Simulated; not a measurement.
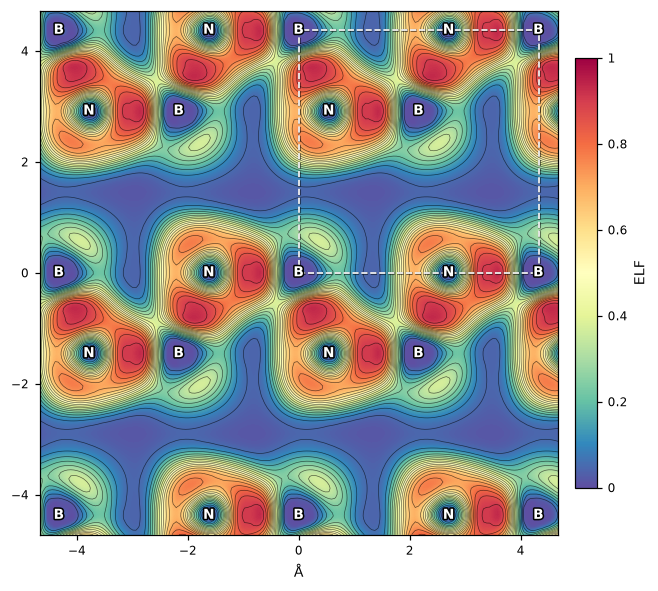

The picture shows: BN. ELF on the (110) plane of the conventional cell.

Space group P6₃mc; a structure from a database of computed crystals, not necessarily the ambient phase; changed on purpose from its base cell (mode 4 frozen in at +0.000 Å, strain +e along z and -e/2 along x and y +0.0233).

Computed with DFT PBE, scalar-relativistic, plane waves, PAW.

**What do the fields say about this system?**

The plane passes through B and N nuclei. B–N (1.56 Å): the ELF peaks at about 0.95 between the atoms: a shared but strongly polarised pair. B–N (1.62 Å): the ELF peaks at about 0.95 between the atoms (a shared but strongly polarised pair).

**Does the calculation make it a metal, or give it a gap?**

It is gapped, with a Kohn–Sham gap of 5.1 eV on the k-point mesh (the band edges may lie off the mesh, which would make the gap smaller).

Time and hardware: the PBE single point behind this (4 atoms in its input) took 3.9 s on one thread of Intel Xeon Platinum 8259CL (Skylake/Cascade Lake), with a peak memory of 0.38 GiB. The host was shared, and the program was a development build.
